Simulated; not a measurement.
# Single-point calculation, with input and output: CH9NSi2

System: CH9NSi2.
Method: RKS PBE0-D4/def2-TZVPP.

The geometry is a transition state. The reaction was set up to form N2–H4 and to break Si1–N2 and Si1–H4 (atoms counted from 1 in the order of the input); sticks are drawn by distance alone. The geometry comes from this level: PBE0-D4/def2-TZVP.

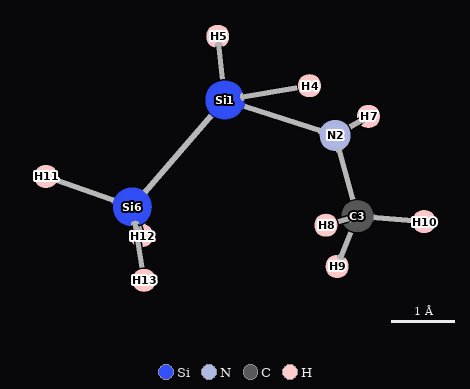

**Figure 1.** The structure (ball-and-stick view, seen at a tilt; atoms are numbered from 1 in the order of the input). Bond lengths as drawn: C–H 1.09 to 1.10 Å, C–N 1.44 Å, H–N 1.01 Å, H–Si 1.49 to 1.61 Å, N–Si 1.89 Å and Si–Si 2.35 Å.

Key numbers

- outcome: converged
- total energy: −18418.2974 eV
- mean-field energy: −18418.0660 eV
- dispersion energy: −0.2314 eV
- SCF solution under orbital rotations: stable
- HOMO: −5.47 eV
- LUMO: −0.99 eV
- hardware: 4 threads of Intel Xeon @ 2.50GHz, 180 GiB of memory available, shared host
- wall time: 6 s (CPU time 20 s)
- peak memory: 0.69 GiB

The input
```yaml
crystal:
  periodic: [false, false, false]
  atoms:
    - {symbol: Si, position_ang: [0.039285, -0.160744, 1.366255]}
    - {symbol: N, position_ang: [-0.464366, 1.295837, 0.277441]}
    - {symbol: C, position_ang: [0.236830, 1.465761, -0.973209]}
    - {symbol: H, position_ang: [0.449252, 1.392627, 1.323825]}
    - {symbol: H, position_ang: [-1.199200, -0.326858, 2.193256]}
    - {symbol: Si, position_ang: [0.209233, -2.117227, 0.068803]}
    - {symbol: H, position_ang: [-1.414715, 1.644585, 0.284640]}
    - {symbol: H, position_ang: [1.295197, 1.227594, -0.811267]}
    - {symbol: H, position_ang: [-0.130954, 0.787340, -1.752578]}
    - {symbol: H, position_ang: [0.171538, 2.493851, -1.336981]}
    - {symbol: H, position_ang: [0.584931, -3.249860, 0.960458]}
    - {symbol: H, position_ang: [-1.053674, -2.479336, -0.640065]}
    - {symbol: H, position_ang: [1.276743, -1.973670, -0.960679]}
basis:
  gaussian: {orbitals: def2-TZVPP}
hamiltonian: {xc: pbe0, dispersion: d4}
output: {orbitals: {seedname: orbitals}}
```

Run as:
```bash
dft run in.yaml --threads 4 --pin off --events-out ev --progress --plain --max-ram 9574MiB
```

What the program printed
```
Functional definition: PBE0
  name "PBE0"
  cite "Adamo & Barone, J. Chem. Phys. 110, 6158 (1999) doi:10.1063/1.478522"
  cite "Perdew, Burke & Ernzerhof, Phys. Rev. Lett. 77, 3865 (1996) doi:10.1103/PhysRevLett.77.3865"
  parent pbe
  parameter a = 0.25
  parameter kappa = 0.804
  parameter beta = 0.06672455060314922
  exchange = (1 - a)*pbe_x(kappa = kappa, mu = beta*pi^2/3) + a*exact_x
  correlation = pbe_c(beta = beta)
1448 factors; their error is unknown
mean field evaluation 1: about -18410.4628 eV, gradient 5.9e1 eV
mean field evaluation 2: about -18389.2830 eV, gradient 1.1e2 eV
mean field evaluation 4: about -18417.9108 eV, gradient 7.6e0 eV
mean field evaluation 8: about -18418.0372 eV, gradient 3.7e-1 eV
mean field evaluation 16: about -18418.0660 eV, gradient 1.8e-4 eV
mean field -18418.06596104 eV, -676.8514398549 hartree, gradient 6.8e-5 eV, S^2 0.000000; 0 other end points of the search recorded, 0 dependent functions left out
reference -18418.06599752 eV, -676.8514411954 hartree; 25, 25 occupied and 247, 247 virtual orbitals, 1448 factors
Total energy: -18418.29743854 eV, -676.8599464961 hartree
```

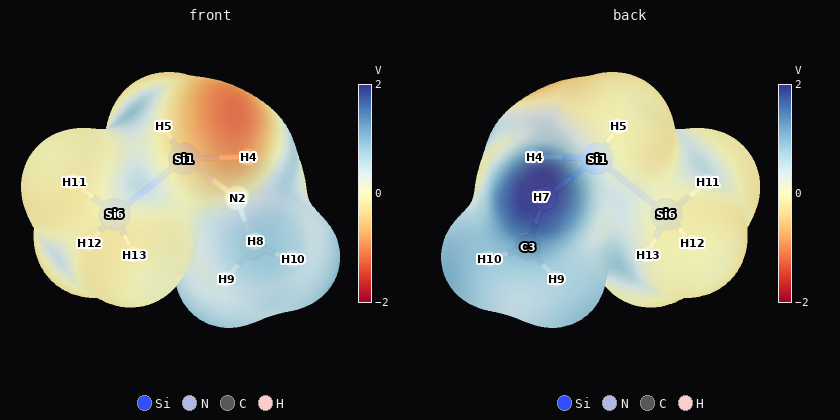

**Figure 2.** The electrostatic potential painted on the density surface at 0.002 e/bohr³, seen at a tilt and from behind; the colour scale runs from red (negative) to blue (positive).

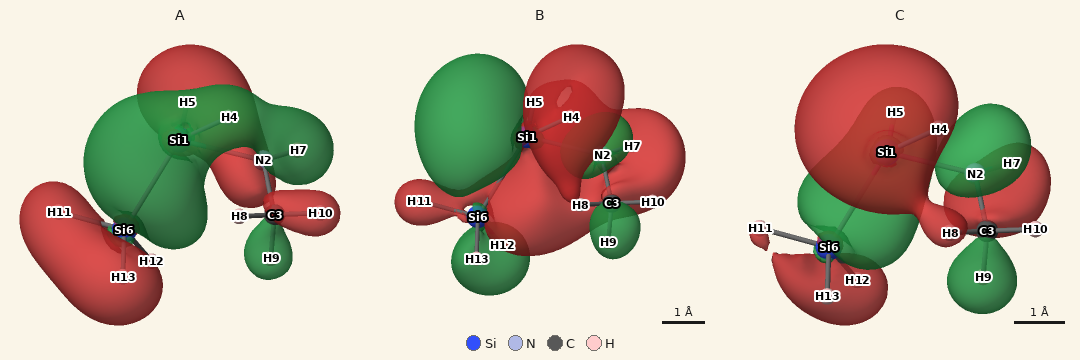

**Figure 3.** Three frontier orbitals at ±0.06 Å⁻³ᐟ² (green and red are the two phases). A is the HOMO−1 (−8.11 eV). By Hirshfeld shares it lies mainly on Si1 (35 %), Si6 (25 %), H5 (10 %) and N2 (10 %). C is the HOMO (−5.47 eV). Its weight (Hirshfeld) is mainly on Si1 (45 %), N2 (20 %), Si6 (10 %) and H4 (10 %). B is the LUMO (−0.99 eV). Its weight (Hirshfeld) is mainly on Si1 (40 %), Si6 (15 %), H4 (15 %) and N2 (10 %). The HOMO–LUMO gap is 4.48 eV between the orbital energies.

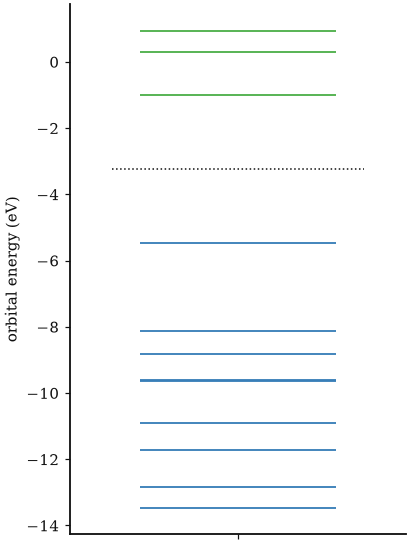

**Figure 4.** Orbital energies near the frontier; the dotted line parts filled from empty levels, and levels within 0.02 eV of each other stand side by side. Highest filled −5.47 eV, lowest empty −0.99 eV, 4.48 eV apart.
